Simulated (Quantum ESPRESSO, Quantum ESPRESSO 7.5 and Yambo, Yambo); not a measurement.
# A GW chain in Yambo: MoSeS (2H monolayer (Janus))

Wanted: ground state, empty states, screening and self-energy for MoSeS (2H monolayer (Janus)).

Calculated with Quantum ESPRESSO 7.5 and Yambo 5.3.0; PBE and many-body steps on it, plane waves.

**The experiments to reproduce.**

- Gap 1.755 eV: optical gap, A-exciton transition energy from PL; photoluminescence; 77 K; monolayer (exfoliated MoSe2 monolayer thermally sulfurized at 800 C) on SiO2/Si (“Lifetime of Excitons in Janus Monolayer MoSSe Prepared from Exfoliated MoSe2”, 2021, arxiv:2112.11211).

Most raw output is cut from this account.

## 1. Set-up

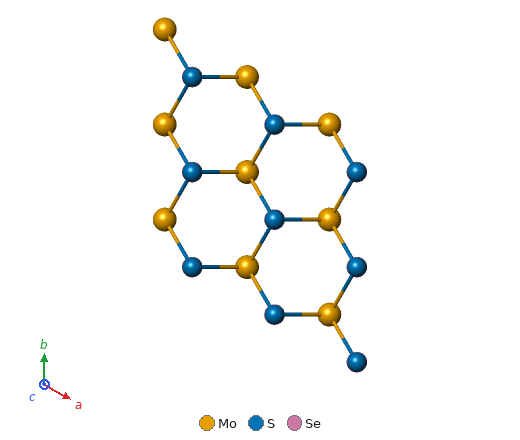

The starting structure, seen from above (molybdenum orange, sulfur blue, selenium pink). 3×3×1 cells are drawn.

The cell holds 3 atoms: 1 Mo, 1 S and 1 Se. Cell: a = 3.252 Å, b = 3.252 Å, c = 16.000 Å, α = 90.0°, β = 90.0°, γ = 120.0°. Vacuum lies along c.

The structure was relaxed with PBE. The runs that relaxed it are not among those shown.

## 2. Ground state

This step: Quantum ESPRESSO 7.5; DFT, PBE with spin-orbit coupling, plane waves, norm-conserving pseudopotentials.

The ground-state density comes first.

Input file pw.in:

```
&control
  calculation = 'scf'
  prefix = 'x'
  outdir = 'o'
  pseudo_dir = 'pseudo'
/
&system
  ibrav = 0
  nat = 3
  ntyp = 3
  ecutwfc = 104.0
  nbnd = 54
  force_symmorphic = .true.
  noncolin = .true.
  lspinorb = .true.
/
&electrons
  conv_thr = 1e-10
  electron_maxstep = 80
  mixing_beta = 0.5
/
ATOMIC_SPECIES
  Mo 95.95 Mo.upf
  S 32.06 S.upf
  Se 78.971 Se.upf
CELL_PARAMETERS angstrom
  3.2520931010 -0.0000000003 0.0000000000
  -1.6260465503 2.8163952411 0.0000000000
  0.0000000000 0.0000000000 16.0000000000
ATOMIC_POSITIONS crystal
  Mo 0.3333333333 0.6666666667 0.5036921124
  S 0.6666666667 0.3333333333 0.5991880440
  Se 0.6666666667 0.3333333333 0.3971198436
K_POINTS automatic
  12 12 1 0 0 0
```

Launch:

```bash
$ OMP_NUM_THREADS=1 mpirun -n 4 pw.x -nk 4 -in pw.in > pw.out
```

Elapsed: 3.9 min, on 4 MPI ranks of Arm Neoverse V1, shared host; peak memory 2.1 GiB.

This step gave:

```yaml
total_energy: -11418.2350 eV
gap: 1.472 eV
k_of_the_valence_top: 0.3333, 0.3333, 0
k_of_the_conduction_bottom: 0.3333, 0.3333, 0
least_direct_gap: 1.472 eV
```

The gap is direct, at (0.333, 0.333, 0.000).

## 3. Bands along the symmetry lines

Levels along a band path, at the cheap level, show where the edges lie and whether the meshes to come will hold them.

Input file pw.in:

```
&control
  calculation = 'bands'
  prefix = 'x'
  outdir = 'o'
  pseudo_dir = 'pseudo'
/
&system
  ibrav = 0
  nat = 3
  ntyp = 3
  ecutwfc = 104.0
  nbnd = 56
  force_symmorphic = .true.
  noncolin = .true.
  lspinorb = .true.
/
&electrons
  conv_thr = 1e-9
  electron_maxstep = 80
  diago_full_acc = .true.
  diago_thr_init = 5e-6
/
ATOMIC_SPECIES
  Mo 95.95 Mo.upf
  S 32.06 S.upf
  Se 78.971 Se.upf
CELL_PARAMETERS angstrom
  3.2520931010 -0.0000000003 0.0000000000
  -1.6260465503 2.8163952411 0.0000000000
  0.0000000000 0.0000000000 16.0000000000
ATOMIC_POSITIONS crystal
  Mo 0.3333333333 0.6666666667 0.5036921124
  S 0.6666666667 0.3333333333 0.5991880440
  Se 0.6666666667 0.3333333333 0.3971198436
K_POINTS crystal
  25
  0.00000000 0.00000000 0.00000000 1
  0.06250000 0.00000000 0.00000000 1
  0.12500000 0.00000000 0.00000000 1
  0.18750000 0.00000000 0.00000000 1
  0.25000000 0.00000000 0.00000000 1
  0.31250000 0.00000000 0.00000000 1
  0.37500000 0.00000000 0.00000000 1
  0.43750000 0.00000000 0.00000000 1
  0.50000000 0.00000000 0.00000000 1
  0.47916667 0.04166667 0.00000000 1
  0.45833333 0.08333333 0.00000000 1
  0.43750000 0.12500000 0.00000000 1
  0.41666666 0.16666666 0.00000000 1
  0.39583333 0.20833333 0.00000000 1
  0.37500000 0.25000000 0.00000000 1
  0.35416666 0.29166666 0.00000000 1
  0.33333333 0.33333333 0.00000000 1
  0.29166666 0.29166666 0.00000000 1
  0.25000000 0.25000000 0.00000000 1
  0.20833333 0.20833333 0.00000000 1
  0.16666666 0.16666666 0.00000000 1
  0.12500000 0.12500000 0.00000000 1
  0.08333333 0.08333333 0.00000000 1
  0.04166667 0.04166667 0.00000000 1
  0.00000000 0.00000000 0.00000000 1
```

It took 83 s on 4 MPI ranks; peak memory 1.2 GiB; 5.5 min of CPU time.

This step gave:

| Quantity | Value |
| --- | --- |
| gap | 1.472 eV |
| k of the valence top | 0.3333, 0.3333, 0 |
| k of the conduction bottom | 0.3333, 0.3333, 0 |
| least direct gap | 1.472 eV |

The gap is 1.472 eV, as in the run before at this level.

The electronic bands at the labelled points (eV, zero at the top of the highest filled band):

| point | band 41 | band 42 | band 43 | band 44 | band 45 | band 46 | band 47 | band 48 |
| --- | --- | --- | --- | --- | --- | --- | --- | --- |
| Γ | -1.21 | -1.21 | -0.07 | -0.07 | 2.66 | 2.66 | 2.76 | 2.76 |
| M | -0.85 | -0.85 | -0.68 | -0.68 | 1.98 | 1.98 | 2.42 | 2.42 |
| K | -2.18 | -2.16 | -0.17 | 0.00 | 1.47 | 1.49 | 2.75 | 2.77 |
| Γ | -1.21 | -1.21 | -0.07 | -0.07 | 2.66 | 2.66 | 2.76 | 2.76 |

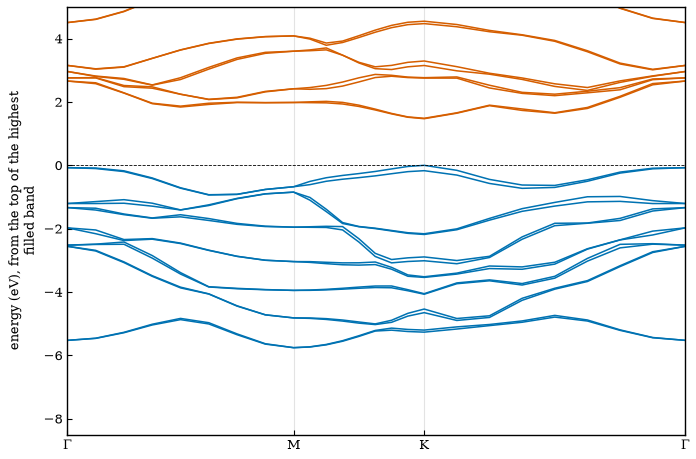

Electronic bands along the path; lines of filled and empty bands in two colours.

## 4. Empty states on the mesh, 6×6×1 mesh, 202 bands

The sums over transitions need many empty states on a uniform mesh; this step solves for them.

Input file pw.in:

```
&control
  calculation = 'nscf'
  prefix = 'x'
  outdir = 'o'
  pseudo_dir = 'pseudo'
/
&system
  ibrav = 0
  nat = 3
  ntyp = 3
  ecutwfc = 104.0
  nbnd = 202
  force_symmorphic = .true.
  noncolin = .true.
  lspinorb = .true.
/
&electrons
  conv_thr = 1e-9
  electron_maxstep = 80
  diago_full_acc = .true.
  diago_thr_init = 5e-6
/
ATOMIC_SPECIES
  Mo 95.95 Mo.upf
  S 32.06 S.upf
  Se 78.971 Se.upf
CELL_PARAMETERS angstrom
  3.2520931010 -0.0000000003 0.0000000000
  -1.6260465503 2.8163952411 0.0000000000
  0.0000000000 0.0000000000 16.0000000000
ATOMIC_POSITIONS crystal
  Mo 0.3333333333 0.6666666667 0.5036921124
  S 0.6666666667 0.3333333333 0.5991880440
  Se 0.6666666667 0.3333333333 0.3971198436
K_POINTS automatic
  6 6 1 0 0 0
```

The job ended after 3.7 min (4 MPI ranks; peak memory 2.8 GiB).

Numbers from this step:

| Quantity | Value |
| --- | --- |
| gap | 1.472 eV |
| k of the valence top | 0.3333, 0.3333, 0 |
| k of the conduction bottom | 0.3333, 0.3333, 0 |
| least direct gap | 1.472 eV |
| k points computed | 7 |
| lowest point of the top converged band, above the valence top | 35.51 eV |

On this mesh the gap is 1.472 eV.

## 5. Conversion and set-up

This step: Yambo 5.3.0; conversion and set-up on PBE with spin-orbit coupling, plane waves, norm-conserving pseudopotentials.

The states are converted to the many-body program's format and the q mesh is built.

Launch:

```bash
$ (cd o/x.save; p2y > p2y.log; mv SAVE ../..); yambo > setup.log
```

## 6. Screening and self-energy, 6×6×1 mesh, 202 bands, screening to 108.8 eV

G0W0 replaces the xc potential by the self-energy, built once from these orbitals. Only a window of levels is corrected, while the sums run over the empty bands that the input names.

This step: G0W0 on PBE with spin-orbit coupling, plane waves, norm-conserving pseudopotentials.

Input file gw3.in:

```
HF_and_locXC
gw0
dyson
ppa
em1d
rim_cut
rim_w
RandQpts= 3000000
RandGvec= 100 RL
CUTGeo= "slab z"
RandGvecW= 9 RL
EXXRLvcs= 104 Ry
VXCRLvcs= 416 Ry
Chimod= "HARTREE"
% BndsRnXp
 1 | 202 |
%
NGsBlkXp= 8 Ry
% LongDrXp
 1 | 1 | 0 |
%
% GbndRnge
 1 | 202 |
%
DysSolver= "n"
ExtendOut
PPAPntXp= 27.21138 eV
% QPkrange
 7 | 7 | 41 | 48 |
 1 | 1 | 41 | 48 |
%
```

Launch:

```bash
$ OMP_NUM_THREADS=1 mpirun -n 4 yambo -F gw3.in -J gw3 -C gw3 > gw3.log
```

This step gave:

| Quantity | Value |
| --- | --- |
| G0W0 gap on the points computed | 2.325 eV |
| starting gap on the mesh | 1.472 eV |
| k of the valence top | 0.3333, 0.3333, 0 |
| k of the conduction bottom | 0.3333, 0.3333, 0 |
| least direct G0W0 gap on the computed points | 2.325 eV |
| Z at the valence top | 0.7378 |
| Z at the conduction bottom | 0.7317 |

The gap on the mesh goes from 1.47 eV to 2.32 eV, a correction of +0.85 eV.

Limits: finite bands, cutoff and mesh. v1 is the top filled band, c1 the lowest empty one. Levels before and after the correction, in eV, zero at the valence-band top of each column:

|  | conduction bottom | valence top |
| --- | --- | --- |
| Kohn-Sham | 1.47 | 0.00 |
| G0W0 | 2.32 | 0.00 |

|  | level | energy (eV) |
| --- | --- | --- |
| Kohn-Sham | (0.333 0.333 0) v4 | -2.182 |
| Kohn-Sham | (0.333 0.333 0) v3 | -2.160 |
| Kohn-Sham | (0.333 0.333 0) v2 | -0.169 |
| Kohn-Sham | (0.333 0.333 0) v1 | 0.000 |
| Kohn-Sham | (0.333 0.333 0) c1 | 1.472 |
| Kohn-Sham | (0.333 0.333 0) c2 | 1.485 |
| Kohn-Sham | (0.333 0.333 0) c3 | 2.754 |
| Kohn-Sham | (0.333 0.333 0) c4 | 2.767 |
| G0W0 | (0.333 0.333 0) v4 | -2.655 |
| G0W0 | (0.333 0.333 0) v3 | -2.635 |
| G0W0 | (0.333 0.333 0) v2 | -0.165 |
| G0W0 | (0.333 0.333 0) v1 | 0.000 |
| G0W0 | (0.333 0.333 0) c1 | 2.325 |
| G0W0 | (0.333 0.333 0) c2 | 2.339 |
| G0W0 | (0.333 0.333 0) c3 | 3.524 |
| G0W0 | (0.333 0.333 0) c4 | 3.545 |

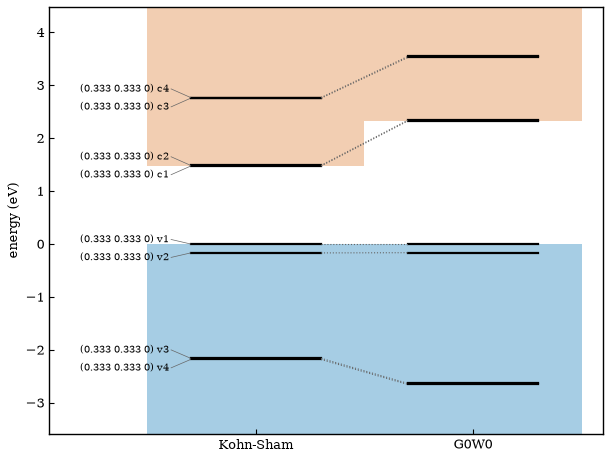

Levels before and after the correction. Shaded: valence and conduction bands.

## 7. Where the time went

Times are wall times on the hardware named with each run, good to a factor of about two.

| step | time | memory (GiB) |
| --- | --- | --- |
| ground state | 3.9 min | 2.1 |
| bands along the symmetry lines | 83 s | 1.2 |
| empty states on the mesh | 3.7 min | 2.8 |

## 8. Results

* PBE gap: 1.47 eV, direct
* G0W0 gap on the mesh: 2.32 eV
* GW settings: 6×6×1 mesh, 202 bands, screening to 108.8 eV, Godby-Needs plasmon pole
* known limits: not at the basis limit

What this shows: G0W0 moves the gap on the mesh from 1.47 eV to 2.32 eV (+0.85 eV), with Z of 0.74 and 0.73 at the edges. Only 2 of the mesh's irreducible points were corrected, so a valley elsewhere could overtake. The dearest step here is «screening and self-energy». Against experiment, by G0W0@PBE: the direct gap of 2.32 eV lies +0.57 eV from the measured 1.755 eV (exciton, 77 K, on SiO2/Si, 2021). An exciton line or allowed optical edge lies below the quasiparticle gap by the binding energy; a forbidden edge can push the onset above it. The computed sheet is free-standing; a substrate or cover screens it further and lowers both gap and binding, while the exciton line moves little. The calculation has static nuclei and no excitons; a measured gap holds zero-point and thermal motion, which mostly lowers it. Bands and cutoff are finite, so the gap is not at the basis limit. The miss can reach some tenths of an eV and take either sign; the mesh is an error of its own. In the G0W0 run levels were corrected at 2 k points alone, so a gap called «on the mesh» is the least over those, and an edge elsewhere would be missed.

[Paths, hosts, dates, memory and timing lines, banners, echoed tables and standing remarks are left out of the program output.]

[Logs are printed without paths, hosts, clocks, repeated set-up lines and the standing remarks that a program may print on its own settings, such as how far it seeks lower states.]

[Runs of the session that timed out or met a known fault of the program may be left out.]

[Hosts, paths, dates, database ids (printed as entryN), source tags and the programs' standing remarks are cut or masked in the printed files.]
